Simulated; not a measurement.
# C₂H₅Al: single-point calculation

- system: C₂H₅Al
- method: RKS wB97M-V/def2-TZVPP

The geometry comes from this level: PBE0-D4/def2-TZVP.

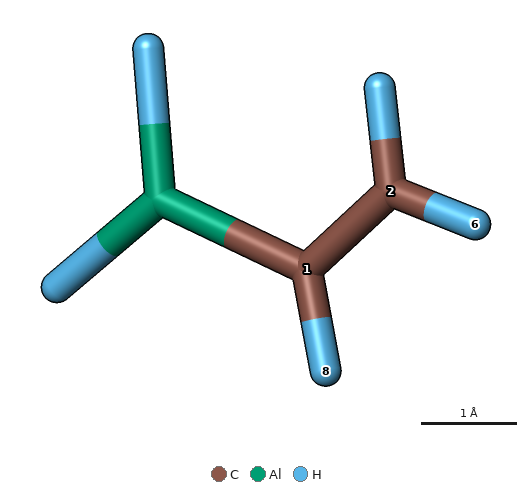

**Figure 1.** The structure as given in the input (stick view, seen at a tilt; atoms are numbered from 1 in the order of the input). Sticks mark near contacts. Bond lengths as drawn: Al–C 1.94 Å, Al–H 1.59 Å, C–C 1.34 Å and C–H 1.09 Å.

### Input file
```yaml
crystal:
  periodic: [false, false, false]
  atoms:
    - {symbol: C, position_ang: [0.042874, -0.110398, 0.597907]}
    - {symbol: C, position_ang: [1.312493, 0.002894, 0.195137]}
    - {symbol: Al, position_ang: [-1.393433, 0.256019, -0.650579]}
    - {symbol: H, position_ang: [-0.972113, 0.681262, -2.122065]}
    - {symbol: H, position_ang: [-2.921369, 0.140520, -0.234815]}
    - {symbol: H, position_ang: [2.161905, -0.189546, 0.848846]}
    - {symbol: H, position_ang: [1.565457, 0.297597, -0.821733]}
    - {symbol: H, position_ang: [-0.118251, -0.410220, 1.633514]}
basis:
  gaussian: {orbitals: def2-TZVPP}
hamiltonian: {xc: {name: wB97M-V}}
```

Hardware: 2 threads of Intel Xeon, 11 GiB of memory available, shared host.

Launch command:
```bash
dft run in.yaml --threads 2 --pin off --events-out ev --progress --plain --max-ram 4352MiB
```

### What the program printed
```
Functional definition: wB97M-V
  name "wB97M-V"
  cite "Mardirossian & Head-Gordon, J. Chem. Phys. 144, 214110 (2016) doi:10.1063/1.4952647"
  cite "Becke, J. Chem. Phys. 107, 8554 (1997) doi:10.1063/1.475007"
  cite "Vydrov & Van Voorhis, J. Chem. Phys. 133, 244103 (2010) doi:10.1063/1.3521275"
  # Of w^i u^j: cxij and so on, Table III.
  parameter omega = 0.3/bohr
  parameter cx = 0.15
  parameter cx01 = 1.007
  parameter cx10 = 0.259
  parameter css00 = 0.443
  parameter css04 = -1.437
  parameter css10 = -4.535
  parameter css20 = -3.390
  parameter css43 = 4.278
  parameter cos00 = 1.000
  parameter cos10 = 1.358
  parameter cos20 = 2.924
  parameter cos21 = -8.812
  parameter cos60 = -1.390
  parameter cos61 = 9.142
  parameter b = 6.0
  parameter c = 0.01
  gx(w, u) = 1 - cx + cx01*u + cx10*w
  gss(w, u) = css00 + css04*u^4 + css10*w + css20*w^2 + css43*w^4*u^3
  gos(w, u) = cos00 + cos10*w + (cos20 + cos21*u)*w^2 + (cos60 + cos61*u)*w^6
  exchange = spin_sum(e_x_unif_sr(omega)*gx(b97_w, b97_u_x)) + cx*exact_x_sr(omega) + exact_x_lr(omega)
  correlation = spin_sum(e_c_pw_mod_same_spin*gss(b97_w, b97_u_same))
      + integral(e_c_pw_mod_opposite_spin*gos(b97_w_opposite, b97_u_opposite)) + vv10(b, c)
927 factors; their error is unknown
246 factors; integrals over basis functions are off by at most 1.4e-5 eV
mean field evaluation 1: about -8746.9350 eV, gradient 3.8e1 eV
mean field evaluation 2: about -8748.4043 eV, gradient 2.9e1 eV
mean field evaluation 4: about -8750.4627 eV, gradient 9.5e-1 eV
mean field evaluation 8: about -8750.4676 eV, gradient 3.9e-1 eV
mean field -8750.46777274 eV, -321.5737593683 hartree, gradient 6.4e-5 eV, S^2 0.000000; 0 other end points of the search recorded, 0 dependent functions left out
reference -8750.46782449 eV, -321.5737612697 hartree; 15, 15 occupied and 159, 159 virtual orbitals, 927 factors
Total energy: -8750.46782449 eV, -321.5737612697 hartree
```

### Results in brief

- outcome: converged
- total energy: −8750.4678 eV
- SCF solution under orbital rotations: stable
- wall time: 5.5 s (CPU time 9.9 s)
- peak memory: 0.43 GiB
